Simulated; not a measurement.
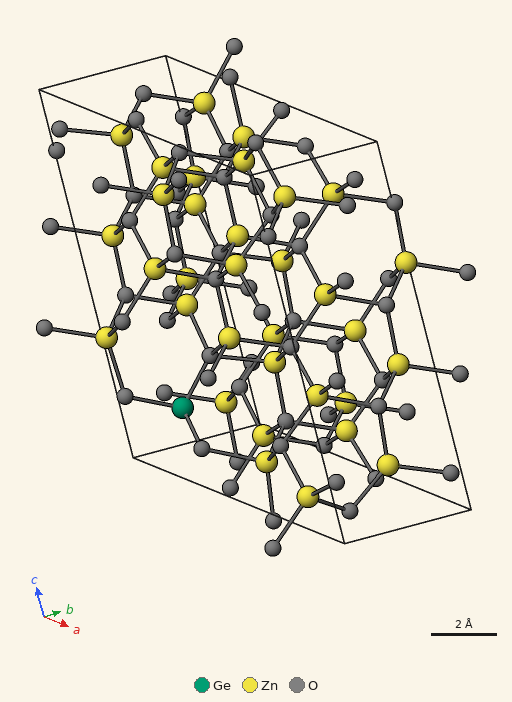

Fig. 1: The structure (ball-and-stick view of the cell of the calculation, seen at an oblique angle; bonded neighbours outside the cell are drawn too). Near neighbours in the crystal (not all of them lie inside the picture): Ge has 3 O at 1.90 to 1.97 Å; Zn has 4 O at 1.91 to 2.11 Å; Zn has 5 O at 1.98 to 2.26 Å; O has 4 Zn at 1.91 to 2.26 Å; O has 1 Ge at 1.90 to 1.97 Å and 3 Zn at 2.00 to 2.11 Å.

**Single-point calculation of Zn31GeO32 (part 1 of 2)**

The run: single-point calculation of Zn31GeO32 (defect cell, 64 atoms in the cell). Method and program: DFT PBE, scalar-relativistic, plane waves, PAW, spin-polarised.

The structure derives from a Materials Project entry.

**Log**
```
Warning: checkpoint.read: spin seed differs: saved 97ef45896976…, current ec00cef56297…; the loaded state replaces the seed-built initial guess (but the starting_ns of a DFT+U solve that opens without the state's occupation matrices), so the run may converge into the producing seed's basin, or, where the symmetry group that follows from this deck's starting moments and starting_ns does not hold the saved magnetisation, lose that magnetisation at its first build. Where atoms have moved since the state was saved, this difference can also decide whether moments are moved with them. A self-consistent run of this deck without the state starts from its starting moments and, under a DFT+U term, its starting_ns
scf.n_extra_bands = 23 over 289 filled bands (N_el = 578.0): the run solves 312 bands
Engine: dft, aarch64-unknown-linux-gnu
Pseudopotentials: kind: paw
Pseudopotential: Ge, paw, valence charge 14, recommended cutoff 420 eV (normal), Ge.paw
Pseudopotential: Zn, paw, valence charge 12, recommended cutoff 420 eV (normal), Zn.paw
Pseudopotential: O, paw, valence charge 6, recommended cutoff 420 eV (normal), O.paw
Functional definition: PBE
  parameter kappa = 0.804
  parameter beta = 0.06672455060314922
  exchange = pbe_x(kappa = kappa, mu = beta*pi^2/3)
  correlation = pbe_c(beta = beta)
Crystal: 64 atoms, lattice volume = 793.671 Å³
Basis set: ecut = 420 eV, 15551 PW (Γ), exchange–correlation on 120×120×180 points (8 copies of the dense FFT grid, shifted against one another)
Bands: 312, of which v1, the nominal top of the filled ones, is band 289 counted from 1 (288 counted from 0)
Symmetry: 1 space group operations
Space group: P1 (ITA 1), of the structure as read, at distance tolerance 9.3e-5 Å
k-points: 8
Non-local potential: Ge, projectors of the file, l = 0: 2, l = 1: 2, l = 2: 3, l = 3: 1
Non-local potential: Zn, projectors of the file, l = 0: 2, l = 1: 2, l = 2: 3, l = 3: 1
Non-local potential: O, projectors of the file, l = 0: 2, l = 1: 2, l = 2: 1
PAW form: soft (Blöchl's): semilocal exchange-correlation on the pseudo side does not see the compensation charge
PAW one-centre angular grid: Ge, 590 points (default); XC on 64 Gauss nodes
PAW one-centre angular grid: Zn, 590 points (default); XC on 64 Gauss nodes
PAW one-centre angular grid: O, 110 points (default); XC on 64 Gauss nodes
Initial density: read from a saved state, or passed on in memory by an earlier SCF of this step, an earlier step, the calling program or the single point that the run made first
Stability of the state it starts from, as read at its close in the collinear treatment: not read negative (Ritz values of 1 − χ₀K, real part plus size of imaginary part, from 0.78 to 0.82, by its mixing steps under no symmetry); its run was given moments
Initial wavefunctions: pseudopotential atomic-orbital guess
Functional: x = pbe(κ = 0.804, μ = 0.2195149727645171), c = pbe(β = 0.06672455060314922)
iter 1 solved again at ethr=1.58e-8 eV; its pass at ethr=3.10e-3 eV (dr2=9.14e-5 eV) is discarded
SCF iter   1: F=—  HF=-125351.869442 eV  |F-HF|=—  |Δ(HF+E_count)|=         —  Δρ=9.64e-7 (↑6.11e-7 ↓9.64e-7)  dr2=1.48e-8  dr2_m=5.27e-10  M=0.000 μB ∫|m|=0.000 μB  β_m=0.30  ethr=1.58e-8  ⟨swp⟩=3.1  Hψ=37480  notcnv=0
preconditioner: auto → Resta (q_TF=auto, 2.588 Å⁻¹)  ε∞=9.8  [insulator: Δε(μ)=0.975 eV  Ē_g=10.699 eV  σ=0.050 eV  W_gap=1.00  n_scr=238 (ndim 8)  ℏωp=31.7 eV  f_vac=0.063  D(μ)=0.00/eV (n_scr^D=0)  ε∞_Penn≈9.8]
spin=Collinear: Resta preconditioning applied to the charge; magnetization (m = ρ↑ − ρ↓) channel mixes plain (no charge-response kernel on spin).
SCF iter   2: F=-125351.869442 eV  HF=-125351.869442 eV  |F-HF|=1.75e-10  |Δ(HF+E_count)|=   9.68e-9  Δρ=4.39e-7 (↑2.19e-7 ↓4.39e-7)  dr2=3.10e-9  dr2_m=3.35e-10  M=0.000 μB ∫|m|=0.000 μB  ethr=2.55e-12  ⟨swp⟩=6.4  Hψ=19856  notcnv=0
SCF 1 converged in 2 iterations: F = -125351.869442 eV  dr2 = 3.10e-9
  greatest PAW one-centre occupation: 0.999 electrons in one spin orbital (limit 2), on the Ge atom at site 0 (counted from 0), in its partial waves of l = 2
NSCF: frozen V_eff on 8 k-points
SCF converged after 2 iterations
Magnetization: 0.0000 μB (289.0000 up, 289.0000 down)
Absolute magnetization: 0.0000 μB (∫|ρ↑−ρ↓|, with the PAW one-centre terms)
Spin contamination: 0.0000 ħ² per cell (⟨S²⟩ above its minimum at these occupations)
Per-site moments (μB) at R_I (Å): [(1.9773871324490818e-7, 0.7827867521685797), (-1.509161773784336e-8, 0.7968603659689275), (-2.4987286208135947e-10, 0.7889795883885078), (-4.286751409458211e-10, 0.8030365590214192), (-1.6344045432587437e-8, 0.7973900501073218), (-6.697579521333876e-10, 0.7965211663183349), (-1.3863461293510092e-9, 0.787656924087334), (-5.003475877077121e-9, 0.8147987226229245), (-2.7932128922312303e-9, 0.8017821498650753), (-1.0616951393575247e-9, 0.8003317671655412), (6.263275746905754e-10, 0.8001491447446422), (-3.6891271817331766e-10, 0.799227204027833), (-5.083978591614522e-9, 0.8020303953158763), (-3.828003225364322e-10, 0.79759163570457), (1.1255479705771002e-10, 0.8041155063877585), (-2.808167584284869e-9, 0.797032138688616), (-1.2657586196254407e-8, 0.7931049529500278), (-1.115127378115606e-8, 0.792184184876274), (-1.9197701457733135e-8, 0.7967097252025844), (-2.164718925905744e-11, 0.7962361880837384), (1.0602980232294024e-10, 0.7959177824520268), (-2.6884495485600266e-10, 0.8028433107937527), (-5.056227496373254e-10, 0.8039187879969093), (-1.82760336971913e-8, 0.800512426699561), (-8.802190185765169e-9, 0.7921385439995811), (-8.062970995789427e-9, 0.7950379925403438), (-1.6761805927563704e-8, 0.7975080966370176), (-3.1483630938390836e-10, 0.7999540982566266), (-2.264736428311248e-9, 0.8017564083297855), (-1.6322805206869527e-8, 0.8005641143613536), (-4.006282653102518e-10, 0.8001713784641594), (1.3231832154983868e-10, 0.8013532597617746), (9.835950028231542e-8, 0.793734097576042), (5.111879287872608e-8, 0.792184184876274), (1.3580150565465775e-7, 0.8069596893605251), (7.547419354656681e-9, 0.7959177824520268), (6.069998855489834e-8, 0.7931049529500278), (1.2863238892682753e-8, 0.8028433107937527), (1.173707831937824e-7, 0.8039187879969093), (-3.1284708882817694e-6, 0.7967097252025844), (1.4414117912949562e-7, 0.7987791773949887), (5.97101041655889e-8, 0.7950379925403438), (-2.6384849203318423e-6, 0.8124293820258534), (1.2802158364300629e-8, 0.7999540982566266), (1.2408872364581354e-7, 0.7921385439995811), (1.0894073178204277e-7, 0.8005641143613536), (1.6726092469761144e-8, 0.8001713784641594), (1.0894755719272715e-7, 0.7975080966370176), (2.1079009716959718e-7, 0.8017821498650753), (9.104818062434637e-8, 0.8045903823651832), (1.1965672011864633e-7, 0.8002449547331746), (8.455320818718847e-9, 0.8003317671655412), (1.2954688440482163e-7, 0.799227204027833), (5.237193301983706e-8, 0.8001491447446422), (5.650721926969797e-9, 0.79759163570457), (6.735838993589682e-8, 0.797032138688616), (-2.4531518816925078e-6, 0.7827867521685797), (-2.4815374151909985e-6, 0.7854440336720652), (1.3768472417729436e-7, 0.7889795883885078), (5.0579553650899795e-8, 0.7968603659689275), (4.8571971331322893e-8, 0.7973900501073218), (3.950015355289812e-8, 0.8017118857311095), (1.0367800039413444e-8, 0.7965211663183349), (8.904465337018659e-8, 0.787656924087334)]
Free energy (F): -125351.869442 eV
Harris-Foulkes:  -125351.869442 eV  (|F-HF|=1.75e-10)
Internal energy: -125351.869442 eV  (E = F + TS)
E sigma→0 (E₀):  -125351.869442 eV
Fermi energy:    7.750901 eV
--- Per-component energies (eV) ---
  E_band       = 618.003980
  E_kinetic    = 9769.357907
  E_local      = -66901.764345  (includes V_loc(G=0)·N_el)
  E_nonlocal   = 21162.142991
  E_hartree    = 27606.068213
  E_xc         = -6658.274853
  E_vxc        = -4650.659176  (∫ρ·V_xc dr)
  E_paw        = -63872.301547  (= ΣΔE_a)
  E_vpaw       = -13973.277936  (= ΣTr[D̂ρ^β])
  E_aug_tail   = 0.066711  (compensation charges beyond the density's cutoff)
  E_ewald      = -46457.164519
  E_smearing   = -0.000000  (= −TS)
  E_closure    = -0.000000  (closes the sum)
  Σ components = -125351.869442   (vs F -125351.869442, Δ=0.00e0)
--- Forces (eV/Å), atoms counted from 1 ---
  atom   1  Ge    -0.00345837    -0.00233087    -0.00472735
  atom   2  Zn     0.00104896     0.00058717     0.00231491
  atom   3  Zn     0.00061906     0.00005876    -0.00224977
  atom   4  Zn    -0.00041855     0.00042283    -0.00151746
  atom   5  Zn     0.00002563     0.00053075     0.00022846
  atom   6  Zn    -0.00399150    -0.00260495     0.00058356
  atom   7  Zn     0.00096600    -0.00031868     0.00138628
  atom   8  Zn     0.00250213    -0.00313839     0.00091397
  atom   9  Zn     0.00253984    -0.00216305    -0.00119393
  atom  10  Zn    -0.00287466     0.00009125    -0.00258637
  atom  11  Zn     0.00216988     0.00320877     0.00224914
  atom  12  Zn    -0.00056307     0.00014541     0.00216761
  atom  13  Zn    -0.00969428    -0.01592986     0.00101153
  atom  14  Zn    -0.00020629     0.00003227    -0.00273772
  atom  15  Zn     0.00168355     0.00087024    -0.00232900
  atom  16  Zn    -0.00053709     0.00240522     0.00184032
  atom  17  Zn     0.01123439     0.00125429     0.00055280
  atom  18  Zn     0.00959819     0.00024926    -0.00046110
  atom  19  Zn     0.00457655    -0.00312933    -0.00427500
  atom  20  Zn    -0.00005470     0.00089637    -0.00051411
  atom  21  Zn     0.00163737     0.00210153     0.00038393
  atom  22  Zn    -0.00072361     0.00157470     0.00075006
  atom  23  Zn    -0.00054750     0.00012719    -0.00138026
  atom  24  Zn     0.00364719    -0.00344154     0.00466446
  atom  25  Zn     0.00215504     0.00059590    -0.00204724
  atom  26  Zn     0.00121541     0.00296249     0.00501295
  atom  27  Zn    -0.00215607     0.00056163     0.00086286
  atom  28  Zn    -0.00189698     0.00137536    -0.00416873
  atom  29  Zn    -0.00079140    -0.00027077     0.00001908
  atom  30  Zn     0.00129215    -0.00264909     0.00323196
  atom  31  Zn     0.00031864    -0.00126714    -0.00158425
  atom  32  Zn     0.00095982    -0.00070436    -0.00100795
  atom  33  O      0.00741793     0.00014204    -0.00047443
  atom  34  O     -0.00024807     0.00014237    -0.00125920
  atom  35  O      0.00096487     0.00100769    -0.00463666
  atom  36  O     -0.00095815     0.00036279     0.00050721
  atom  37  O     -0.00123373     0.00005720     0.00158277
  atom  38  O      0.00304006    -0.00030417     0.00043183
  atom  39  O      0.00266648    -0.00003329     0.00701039
  atom  40  O      0.00302787     0.00679380     0.00134005
  atom  41  O     -0.00266516     0.00232881    -0.00074313
  atom  42  O      0.00046551     0.00157968     0.00256740
  atom  43  O     -0.01619814     0.00035494    -0.00286007
  atom  44  O     -0.00277625     0.00208004     0.00109872
  atom  45  O     -0.00252240     0.00261006    -0.00118812
  atom  46  O     -0.00242518    -0.00022252    -0.00029725
  atom  47  O     -0.00075971    -0.00016865    -0.00059137
  atom  48  O     -0.00370013    -0.00012398     0.00308963
  atom  49  O      0.00242584     0.00023302    -0.00032290
  atom  50  O      0.00237913    -0.00090742     0.00184109
  atom  51  O     -0.00087096    -0.00428556    -0.00247719
  atom  52  O     -0.00064051    -0.00116669    -0.00003298
  atom  53  O      0.00181093     0.00143537    -0.00169536
  atom  54  O     -0.00093918    -0.00175360     0.00028740
  atom  55  O     -0.00190272    -0.00080476     0.00138432
  atom  56  O     -0.00197932    -0.00408029     0.00129868
  atom  57  O     -0.00701802     0.00411524    -0.01902404
  atom  58  O     -0.00448100     0.00666068     0.02221916
  atom  59  O      0.00013487    -0.00118857    -0.00088944
  atom  60  O      0.00145358    -0.00111564     0.00220184
  atom  61  O      0.00151712     0.00002509    -0.00342207
  atom  62  O      0.00202863     0.00227608    -0.00074468
  atom  63  O      0.00246632     0.00273313     0.00055773
  atom  64  O     -0.00075784    -0.00088410    -0.00215350
  max |Σ_I F_I| component: 2.16e-6 eV/Å
--- Band table (eV; the first three rows and the last of 16) ---
  k-point 0 ↑: bands = ["-16.7758", "-16.7589", "-16.6450", "-16.6269", "-16.6039", "-11.6548", "-11.1301", "-11.0615", "-10.9701", "-10.9001", ... 102 levels left out ..., "1.6824", "1.6855", "1.7053", "1.7143", "1.7369", "1.7485", "1.7501", "1.7709", "1.7815", "1.7882", "1.7981", "1.8151", "1.8389", "1.8674", "1.8876", "1.9173", "1.9226", "1.9402", "1.9940", "2.0188", "2.0654", "2.0826", "2.1263", "2.1366", "2.1555", "2.1706", "2.1870", "2.2058", "2.2136",
      "2.2209", "2.2262", "2.2329", "2.2451", "2.2491", "2.2527", "2.2732", "2.2928", "2.2954", "2.2968", "2.3065", "2.3133", "2.3186", "2.3396", "2.3517", "2.3584", "2.3670", "2.3786", "2.3805", "2.3901", "2.3990", "2.4063", "2.4084", "2.4183", "2.4282", "2.4294", "2.4387", "2.4492", "2.4643", "2.4836", "2.4930", "2.5030", "2.5149", "2.5199", "2.5365", "2.5520", "2.5618", "2.5727", "2.5801", "2.5976",
      "2.6001", "2.6181", "2.6341", "2.6568", "2.6630", "2.6872", "2.6916", "2.7268", "2.7295", "2.7385", "2.7583", "2.7764", "2.8002", "2.9614", "3.0126", "3.0258", "3.0568", "3.1310", "3.1484", "3.1763", "3.2315", "3.2683", "3.2907", "3.3549", "3.3778", "3.3864", "3.4087", "3.4289", "3.4553", "3.4626", "3.4935", "3.5041", "3.5510", "3.6632", "3.7081", "3.8483", "3.8626", "3.9686", "3.9968", "4.0603",
      "4.0653", "4.0784", "4.1089", "4.1399", "4.1925", "4.2152", "4.2313", "4.2556", "4.3012", "4.4169", "4.4373", "4.4813", "4.4970", "4.5201", "4.6763", "4.6932", "4.7733", "4.8134", "4.8577", "4.8637", "4.9045", "4.9212", "4.9817", "5.0463", "5.0806", "5.1128", "5.1289", "5.1691", "5.1872", "5.2217", "5.2380", "5.2450", "5.2774", "5.3276", "5.3473", "5.3777", "5.5231", "5.5399", "5.5906", "5.6367",
      "5.6744", "5.6884", "5.7188", "5.7487", "5.7753", "5.7877", "5.8558", "5.8714", "5.8735", "5.9363", "5.9458", "5.9611", "5.9978", "6.0329", "6.0436", "6.0672", "6.0893", "6.1319", "6.1583", "6.1953", "6.2826", "6.3215", "6.3288", "6.3911", "6.5965", "6.7287", "6.8196", "6.8907", "8.2383", "10.0171", "10.3434", "10.6138", "10.9478", "11.0981", "11.2765", "11.4268", "11.4740", "11.5142", "11.8079", "11.9730",
      "12.0292", "12.2612", "12.4277", "12.5185", "12.6557", "12.8478", "12.9176", "12.9868", "13.1150", "13.2348", "13.3436"]
```

The run behind this (64 atoms in its input, 2 SCF iterations) took 8.2 min on 8 threads of Arm Neoverse N1, with a peak memory of 12 GiB. The command was `dft run input.yaml --threads 8 --pin off --max-ram 16384MiB --backend cpu --events-out ev --progress --plain --runs-dir out`. The host was shared with other jobs. The program was a development build.
